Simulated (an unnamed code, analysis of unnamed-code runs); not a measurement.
## Vibrations at H_i in MgB2C2 (Pnnm)

Which modes are local to H_i in MgB2C2 (Pnnm), and how do they shift with mass?

Main program and level: unnamed code; plane-wave PAW DFT, PBEsol; finite-displacement force constants among the atoms nearest to a defect, the others at rest; PAW set soft_1.

## Step 1: Starting point

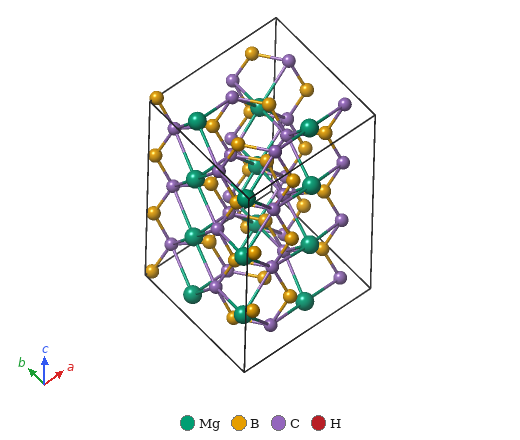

The starting structure, seen slightly off an axis (magnesium teal, boron orange, carbon purple, hydrogen red). Bonds to atoms that aren't drawn are left out. H lies hidden behind other atoms in this view. Some periodic images of atoms are drawn too.

The cell holds 61 atoms: 12 Mg, 24 B, 24 C and 1 H. Its edges and angles: a = 8.528 Å, b = 8.528 Å, c = 8.298 Å, α = 90.0°, β = 90.0°, γ = 65.6°. It derives from MgB2C2 (space group Pnnm). Nearest the centre at fractional (0.369, 0.816, 0.500): C34 at 0.97 Å, H61 at 1.12 Å, B49 at 1.49 Å, B29 at 1.49 Å, C59 at 2.03 Å, C39 at 2.03 Å, B27 at 2.16 Å, Mg22 at 2.32 Å.

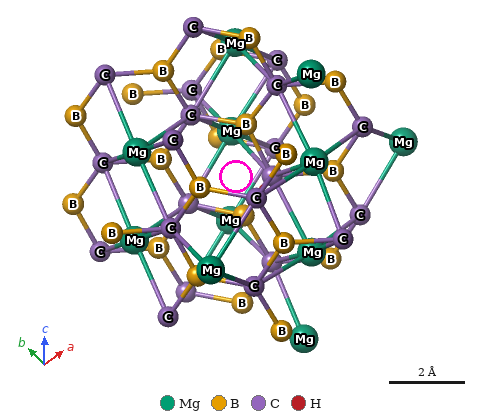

The atoms within 5 Å of the centre. A ring marks the centre wherever it is empty. H lies hidden behind other atoms in this view.

The cell's shortest repeat is 8.3 Å.

## Step 2: Vibrational modes, charge 0, moment 1

Displacing only the atoms next to the defect is far cheaper than the whole cell and serves for modes that stay there; each atom costs up to six self-consistent solves.

The 6 atoms nearest to the defect's light atom are displaced in turn, the others stay at rest.

phon.q0_M1/input.yaml

```yaml
crystal:
  lattice:
    - [4.61713647, 7.17054466, 0.0]
    - [-4.61713647, 7.17054466, 0.0]
    - [0.0, 0.0, 8.29776874]
  atoms:
    - { symbol: Mg, position: [0.00073112931, 0.50155718829, 0.16510721165] }
    - { symbol: Mg, position: [0.50039858031, 0.00474357674, 0.16421363415] }
    - { symbol: Mg, position: [-0.0008526916, 0.00294149865, -0.00023574847] }
    - { symbol: Mg, position: [0.49666879626, 0.50418393616, -0.00024499052] }
    - { symbol: B, position: [0.30940550446, 0.42203177414, 0.16619143816] }
    - { symbol: B, position: [0.80920078048, 0.9210925788, 0.1658316119] }
    - { symbol: B, position: [0.19050877067, 0.08407675289, 0.16555004177] }
    - { symbol: B, position: [0.68954784354, 0.5823235631, 0.16567512017] }
    - { symbol: B, position: [0.41881352092, 0.81283907937, -0.00026301107] }
    - { symbol: B, position: [0.91838208673, 0.31039622814, -0.00024891503] }
    - { symbol: B, position: [0.08091406328, 0.69418383814, -0.00025609988] }
    - { symbol: B, position: [0.58245876023, 0.19382062458, -0.000238828] }
    - { symbol: C, position: [-0.00247421714, 0.22385030288, 0.16624419693] }
    - { symbol: C, position: [0.49692043086, 0.72413789392, 0.16604486256] }
    - { symbol: C, position: [0.5030516385, 0.28057876697, 0.1658654728] }
    - { symbol: C, position: [1.00288988991, 0.78149381969, 0.16607698276] }
    - { symbol: C, position: [0.2212160449, 0.49883732266, -0.00025862901] }
    - { symbol: C, position: [0.72134796858, -0.00122438733, -0.00024955656] }
    - { symbol: C, position: [0.27877090302, 1.00579785166, -0.00025443901] }
    - { symbol: C, position: [0.77741676458, 0.5050156136, -0.0002550557] }
    - { symbol: Mg, position: [-0.0035129324, 0.50751485443, 0.49975712441] }
    - { symbol: Mg, position: [0.49713763305, 0.00871633514, 0.49976283241] }
    - { symbol: Mg, position: [-0.00342308377, 0.00353129706, 0.33333010698] }
    - { symbol: Mg, position: [0.51128030655, 0.48811581398, 0.32902850378] }
    - { symbol: B, position: [0.30855647104, 0.42100643427, 0.49975456332] }
    - { symbol: B, position: [0.8071169811, 0.91856845796, 0.49974346441] }
    - { symbol: B, position: [0.19137170633, 0.0847980701, 0.4997484173] }
    - { symbol: B, position: [0.68824234404, 0.57844128672, 0.49975033193] }
    - { symbol: B, position: [0.41769505728, 0.81740917678, 0.3275598389] }
    - { symbol: B, position: [0.92045404314, 0.31183585996, 0.33322008926] }
    - { symbol: B, position: [0.08046467026, 0.69323561423, 0.33294044668] }
    - { symbol: B, position: [0.58074113511, 0.19053662403, 0.33296979071] }
    - { symbol: C, position: [-0.00025091516, 0.22483274355, 0.49974169572] }
    - { symbol: C, position: [0.48296711492, 0.72098156569, 0.49974440067] }
    - { symbol: C, position: [0.50335734221, 0.27898870182, 0.49974089282] }
    - { symbol: C, position: [1.00387289998, 0.78132856789, 0.49974250155] }
    - { symbol: C, position: [0.22186375569, 0.50006274252, 0.33341193169] }
    - { symbol: C, position: [0.72019508221, -0.00266755272, 0.33315276588] }
    - { symbol: C, position: [0.27963441309, 1.00689432021, 0.33247842651] }
    - { symbol: C, position: [0.7752825361, 0.50344188121, 0.33364575289] }
    - { symbol: Mg, position: [0.0007811501, 0.50151620101, 0.83435581793] }
    - { symbol: Mg, position: [0.50030708864, 0.00490330709, 0.83528875827] }
    - { symbol: Mg, position: [-0.00348024689, 0.00356402551, 0.66613636473] }
    - { symbol: Mg, position: [0.51178214148, 0.48767409783, 0.67044498298] }
    - { symbol: B, position: [0.30944028842, 0.42209009887, 0.83326099555] }
    - { symbol: B, position: [0.80921290898, 0.92109553684, 0.83365189966] }
    - { symbol: B, position: [0.19046116239, 0.0840596875, 0.8339468158] }
    - { symbol: B, position: [0.6895156822, 0.58233745298, 0.8338307475] }
    - { symbol: B, position: [0.41768135946, 0.8174439649, 0.67196116901] }
    - { symbol: B, position: [0.9204289617, 0.31180724683, 0.66626580502] }
    - { symbol: B, position: [0.08047837712, 0.69326605326, 0.66652615754] }
    - { symbol: B, position: [0.58074022272, 0.19050192577, 0.66649918471] }
    - { symbol: C, position: [-0.00248510618, 0.22383329417, 0.83323529254] }
    - { symbol: C, position: [0.4969163027, 0.72409474205, 0.83342605883] }
    - { symbol: C, position: [0.50302319188, 0.28055624324, 0.83362361349] }
    - { symbol: C, position: [1.00285755676, 0.78149603038, 0.8333976164] }
    - { symbol: C, position: [0.22189952432, 0.50007336064, 0.6660597631] }
    - { symbol: C, position: [0.72019364045, -0.00271051229, 0.66631680088] }
    - { symbol: C, position: [0.27961621648, 1.00690394443, 0.66701430366] }
    - { symbol: C, position: [0.77529773978, 0.50345663306, 0.6658297294] }
    - { symbol: H, position: [0.36594801993, 0.68560920857, 0.50027209618] }
  host:
    repeats: [1, 1, 3]
    atoms:
      - { symbol: Mg, position: [0.0, 0.5, 0.5] }
      - { symbol: Mg, position: [0.5, 0.0, 0.5] }
      # ... 18 more atoms of the perfect host
basis:
  ecutwfc: 420
  xc_grid: 2
hamiltonian:
  xc: pbesol
  pseudopotentials: { kind: paw, paw: { folder: soft_1 }, xc_functional: pbe }
kpoints:
  mp_grid: { grid: [1, 1, 1] }
magnetization:
  spin_polarized: true
  initial_magnetization: 1
  spin_locking: { lock_magnetization: hard }
scf:
  occupations: { method: fermi_dirac, width: 0.01 }
  max_iter: 100
output: {}
checkpoint:
  read: "../q0_M1.relax_smeared.run"
  write: "../phon.q0_M1.run"
  compress: false
  write_wavefunctions: false
  write_every: 100000
phonons:
  supercell: [1, 1, 1]
  displaced_sites: [23, 28, 33, 43, 48, 60]
```

Launch:

```bash
dft run input.yaml --threads 4 --pin off --max-ram 7536MiB --backend cpu --events-out ev --progress --plain --runs-dir out
```

Numbers of over 12 decimals in the logs are rounded to 6 here.

Output:

```text
[... repeated set-up lines and file paths are left out, and long positions are rounded to six places ...]
Engine: dft, aarch64-unknown-linux-gnu
Pseudopotentials: kind: paw
Pseudopotential: Mg, paw, valence charge 10, recommended cutoff 420 eV (normal), soft_1/Mg.paw
Pseudopotential: B, paw, valence charge 3, recommended cutoff 420 eV (normal), soft_1/B.paw
Pseudopotential: C, paw, valence charge 4, recommended cutoff 420 eV (normal), soft_1/C.paw
Pseudopotential: H, paw, valence charge 1, recommended cutoff 420 eV (normal), soft_1/H.paw
Functional definition: PBEsol
  exchange = pbesol_x
  correlation = pbesol_c
Crystal: 61 atoms, lattice volume = 549.435 Å³
Basis set: ecut = 420 eV, 10723 PW (Γ), exchange–correlation on 120×120×120 points (8 copies of the dense FFT grid, shifted against one another)
Bands: 206, of which v1, the nominal top of the filled ones, is band 145 counted from 1 (144 counted from 0)
Symmetry: 1 space group operations
k-points: 1
Non-local potential: Mg, projectors of the file, l = 0: 3, l = 1: 2, l = 2: 1
Non-local potential: B, projectors of the file, l = 0: 2, l = 1: 2, l = 2: 1
Non-local potential: C, projectors of the file, l = 0: 2, l = 1: 2, l = 2: 1
Non-local potential: H, projectors of the file, l = 0: 2, l = 1: 1
PAW form: soft (Blöchl's): semilocal exchange-correlation on the pseudo side does not see the compensation charge
PAW frozen core: Mg, regenerated for the run's functional, and the local potential with it (the file was generated under x = pbe(κ = 0.804, μ = 0.219515), c = pbe(β = 0.066725))
PAW frozen core: B, regenerated for the run's functional, and the local potential with it (the file was generated under x = pbe(κ = 0.804, μ = 0.219515), c = pbe(β = 0.066725))
PAW frozen core: C, regenerated for the run's functional, and the local potential with it (the file was generated under x = pbe(κ = 0.804, μ = 0.219515), c = pbe(β = 0.066725))
PAW one-centre angular grid: Mg, 110 points (default); XC on 64 Gauss nodes
PAW one-centre angular grid: B, 110 points (default); XC on 64 Gauss nodes
PAW one-centre angular grid: C, 110 points (default); XC on 64 Gauss nodes
PAW one-centre angular grid: H, 110 points (default); XC on 64 Gauss nodes
Initial density: read from a saved state, or passed on in memory by an earlier SCF of this step, an earlier step, the calling program or the single point that the run made first
Stability of the state it starts from, as read at its close in the collinear treatment: not read negative (Ritz values of 1 − χ₀K, real part plus size of imaginary part, from 1.0 to 1.7, by its mixing steps under no symmetry); [...]
Starting moments: Σ|m| = 1 μB on 61 of 61 sites; this step starts from the density that it was given
Initial wavefunctions: those read from a saved state, or passed on in memory by an earlier step or the calling program
Functional: x = pbesol(κ = 0.804, μ = 0.123457), c = pbesol(β = 0.046)
iter 1 solved again at ethr=1.00e-12 eV; its pass at ethr=3.10e-3 eV (dr2=6.36e-10 eV) is discarded
SCF iter   1: F=—  HF=-32552.438269 eV  |F-HF|=—  |Δ(HF+E_count)|=         —  Δρ=1.67e-7 (↑1.67e-7 ↓1.54e-7)  dr2=6.34e-10  dr2_m=2.58e-11  M=1.000 μB ∫|m|=1.248 μB  β_m=0.30  ethr=1.00e-12  ⟨swp⟩=2.0  Hψ=1334  notcnv=0
preconditioner: auto → Resta (q_TF=auto, 2.451 Å⁻¹)  ε∞=4.2  [insulator: Δε(μ)=0.211 eV  Ē_g=12.217 eV  σ=0.010 eV  W_gap=1.00  n_scr=148 (ndim 8)  ℏωp=22.0 eV  f_vac=0.000  D(μ)=0.01/eV (n_scr^D=0)  ε∞_Penn≈4.2]
spin=Collinear: Resta preconditioning applied to the charge; magnetization (m = ρ↑ − ρ↓) channel mixes plain (no charge-response kernel on spin).
SCF iter   2: F=—  HF=-32552.438269 eV  |F-HF|=—  |Δ(HF+E_count)|=  4.73e-11  Δρ=1.24e-7 (↑1.24e-7 ↓1.12e-7)  dr2=3.33e-10  dr2_m=1.63e-11  M=1.000 μB ∫|m|=1.248 μB  β_m=0.65  ethr=1.00e-12  ⟨swp⟩=1.0  Hψ=412  notcnv=0
[...]
SCF 33 converged in 4 iterations: F = -32552.438255 eV  dr2 = 1.58e-12
[...]
SCF 34 converged in 7 iterations: F = -32552.438239 eV  dr2 = 4.95e-12
[...]
SCF 35 converged in 4 iterations: F = -32552.438233 eV  dr2 = 1.95e-12
[...]
SCF 36 converged in 7 iterations: F = -32552.438232 eV  dr2 = 4.64e-12
[...]
SCF 37 converged in 4 iterations: F = -32552.438237 eV  dr2 = 1.52e-12
SCF converged after 3 iterations
Stability checked in part: among states of this total moment the steps that led to this state did not find it unstable. No probe was made; neither looks for a lower state of another moment (fixed_total_moment; see scf.lower_state_search)
Magnetization: 1.0000 μB (145.0000 up, 144.0000 down)
Absolute magnetization: 1.2476 μB (∫|ρ↑−ρ↓|, with the PAW one-centre terms)
Spin contamination: 0.0029 ħ² per cell (⟨S²⟩ above its minimum at these occupations)
Per-site moments (μB) at R_I (Å): [(0.0018933, 0.957069), (0.000995219, 0.952899), (0.0029964, 0.960553), [... 58 left out ...]
Free energy (F): -32552.438269 eV
Harris-Foulkes:  -32552.438269 eV  (|F-HF|=7.28e-12)
Internal energy: -32552.438263 eV  (E = F + TS)
E sigma→0 (E₀):  -32552.438266 eV
Entropy (-TS):   -0.000006 eV (-0.000 meV/atom)
Fermi energy:    9.340099 (↑ 9.341029, ↓ 8.802219) eV
--- Per-component energies (eV) ---
  E_band       = -3647.405651
  E_kinetic    = 4176.027141
  E_local      = -23451.342281  (includes V_loc(G=0)·N_el)
  E_nonlocal   = 3095.899881
  E_hartree    = 8014.946983
  E_xc         = -2247.184842
  E_vxc        = -2757.087157  (∫ρ·V_xc dr)
  E_paw        = -7576.705389  (= ΣΔE_a)
  E_vpaw       = -740.795274  (= ΣTr[D̂ρ^β])
  E_aug_tail   = -0.001948  (compensation charges beyond the density's cutoff)
  E_ewald      = -14565.643630
  E_core_change = 1.565821  (= ΣΔE_core)
  E_smearing   = -0.000006  (= −TS)
  E_closure    = 0.000000  (closes the sum)
  Σ components = -32552.438269   (vs F -32552.438269, Δ=0.00e0)
--- Forces (eV/Å), atoms counted from 1 ---
  atom   1  Mg    -0.00083157    -0.00118888     0.00011464
  atom   2  Mg     0.00107576    -0.00054371     0.00039458
  [... 19 atoms left out ...]
  atom  22  Mg    -0.00486259    -0.00214589    -0.00080603
  [... 1 atom left out ...]
  atom  24  Mg     0.00745246     0.00116729     0.00132304
  [... 2 atoms left out ...]
  atom  27  B      0.00327894     0.00095773    -0.00013776
  atom  28  B     -0.00180277    -0.00092877    -0.00109169
  atom  29  B      0.00008360     0.00576742     0.00464415
  [... 4 atoms left out ...]
  atom  34  C      0.00412076    -0.00221252     0.00390250
  [... 4 atoms left out ...]
  atom  39  C     -0.00239646    -0.00261210    -0.00221779
  [... 9 atoms left out ...]
  atom  49  B      0.00475481     0.00694542    -0.00812676
  [... 9 atoms left out ...]
  atom  59  C     -0.00383067    -0.00214195     0.00325692
  [... 1 atom left out ...]
  atom  61  H     -0.00459015    -0.00091683    -0.00423347
  max |Σ_I F_I| component: 6.29e-7 eV/Å
--- Band table (eV) ---
  k-point 0 ↑: bands = ["-66.8764", "-66.8735", "-66.8275", "-66.7327", [... 198 left out ...] "16.9256", "16.9373", "16.9383", "17.1299"]
  k-point 0 ↓: bands = ["-66.8752", "-66.8724", "-66.8264", "-66.7325", [... 198 left out ...] "16.9419", "16.9604", "16.9754", "17.1532"]
--- Phonons: 36 displaced members + reference (amplitude 0.0025 Å, Σ member SCF iterations 212) ---
  symmetry images taken by strict's conditions (phonons.symmetry_images: auto; settled by no image being taken that strict refuses)
  force constants formed among 6 of 61 sites (Mg 23, B 28, C 33, Mg 43, B 48, H 60); the other 55 at rest. The modes move the named sites alone.
  the frequencies, the zero-point energy and the sums are of the block with the acoustic sum rule laid on its rows. Row sums over every site: 4.1e-4 eV/Å² at the most
  transpose residual: 2.1e-4 eV/Å²
  largest component of a force at the reference: 8.1e-3 eV/Å on a named site, 5.2e-3 eV/Å on a site at rest
  frequencies among the named sites at Γ of the cell (cm⁻¹): 188.81 219.47 308.92 334.70 340.39 353.13 381.37 538.97 613.90 631.91 675.62 798.28 870.74 922.35 924.80 1004.53 1016.48 2448.44
  unstable modes among the named sites: 0
  frequencies as built, with no sum rule (cm⁻¹): 188.81 219.47 308.92 334.71 340.39 353.13 381.37 538.97 613.90 631.91 675.62 798.28 870.74 922.35 924.80 1004.53 1016.48 2448.44
  zero-point energy: 0.779415 eV/cell   skipped modes (ω ≤ 0): 0
  not written: the harmonic force-constant file, the file of eigenvectors (these modes' are written with the force constants), the density of states and the dispersion, which are of every site
```

It took 2 min on 4 threads of Arm Neoverse V2, shared host; peak memory 0.98 GiB.

Frequencies (cm⁻¹): 189, 219, 309, 335, 340, 353, 381, 539, 614, 632, 676, 798, 871, 922, 925, 1005, 1016, 2448.

The highest modes, neighbours within 0.3 cm⁻¹ together, with the atoms that hold the largest share of the mass-weighted motion:

| mode (cm⁻¹) | modes | mostly on | share |
| --- | --- | --- | --- |
| 2448 | 1 | H61 | 0.93 |
| 1016 | 1 | C34 and 2 B | 0.98 |
| 1005 | 1 | 2 B atoms | 0.74 |
| 925 | 1 | 2 B atoms | 0.93 |
| 922 | 1 | 2 B atoms | 0.85 |
| 871 | 1 | H61 | 0.75 |
| 798 | 1 | H61 | 0.61 |
| 676 | 1 | C34 | 0.67 |
| 632 | 1 | 2 B atoms | 0.74 |
| 614 | 1 | C34 | 0.48 |
| 539 | 1 | 2 B atoms | 0.85 |
| 381 | 1 | 2 Mg atoms | 0.92 |

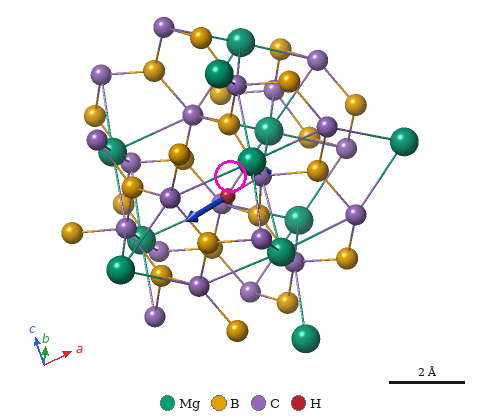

Displacements in the mode at 2448 cm⁻¹; arrows are exaggerated. A ring marks the centre wherever it is empty.

The same force constants with one atom's mass changed (harmonic; one of equivalent atoms and modes; a selection: the three modes with most weight on each atom were tried, and rows pass where the shift fits the atom's share). 0.113 u is the muon, whose zero-point motion makes the harmonic value poor.

| atom | mass (u) | new mass (u) | mode (cm⁻¹) | with the new mass (cm⁻¹) | old over new |
| --- | --- | --- | --- | --- | --- |
| B49 | 10.810 | 10.013 | 925 | 940 | 0.984 |
| B49 | 10.810 | 10.013 | 539 | 547 | 0.985 |
| C34 | 12.011 | 13.003 | 676 | 658 | 1.027 |
| C34 | 12.011 | 13.003 | 614 | 602 | 1.020 |
| C34 | 12.011 | 13.003 | 335 | 327 | 1.023 |
| C34 | 12.011 | 14.003 | 676 | 641 | 1.054 |
| C34 | 12.011 | 14.003 | 614 | 590 | 1.041 |
| C34 | 12.011 | 14.003 | 335 | 320 | 1.047 |
| H61 | 1.008 | 0.113 | 2448 | 7078 | 0.346 |
| H61 | 1.008 | 2.014 | 2448 | 1793 | 1.365 |
| H61 | 1.008 | 2.014 | 871 | 732 | 1.190 |
| H61 | 1.008 | 2.014 | 798 | 677 | 1.180 |
| H61 | 1.008 | 3.016 | 2448 | 1516 | 1.615 |

## Step 3: Results

```
atoms displaced      : 6
highest modes        : 2448, 1016, 1005, 925 cm⁻¹
highest mode lies on : H61, share 0.93
```

**Reading.** The highest mode among the displaced atoms lies at 2448 cm⁻¹, with a share of 0.93 on H61. More than 3 % above the host's highest zone-centre mode (1251 cm⁻¹, from a linear-response run of the host's unit cell, which may be at another functional or a lower cutoff, so it is good to some per cent) lie 2448 cm⁻¹ (H61). A mode above the host's spectrum can't spread into the crystal, and holding atoms can only lower the highest mode, so that one is local unless the host has higher modes off the zone centre. In the relaxed cell the nearest neighbours of H61 are C34 at 1.16 Å, B49 at 1.97 Å and B29 at 1.98 Å. Whether the electrons beyond those of H⁺ bind to the hydrogen or fill the cell's lowest conduction state wasn't tested here; in the second case these are the modes of H⁺ beside free electrons. Deuterium moves the 2448 cm⁻¹ mode to 1793 cm⁻¹, a ratio of 1.365 against √2 = 1.414 for a hydrogen on a fixed wall. These values are harmonic: anharmonicity lowers a free stretch of hydrogen by some per cent, and for hydrogen in a short hydrogen bond or a bridge it is much larger. Limits: harmonic modes at zero temperature, the far atoms held, one cell of 61 atoms sampled at the zone centre, and PBEsol's own bond lengths, which move frequencies by a few per cent.

[Logs are printed without paths, hosts, clocks, repeated set-up lines and the standing remarks that a program may print on its own settings, such as how far it seeks lower states.]

[Hosts, paths, dates, database ids (printed as entryN), source tags and the programs' standing remarks are cut or masked in the printed files.]

[For some hosts the program warned that the k-mesh of the response run may be too coarse for force constants and the static dielectric constant; such warnings are not shown here.]
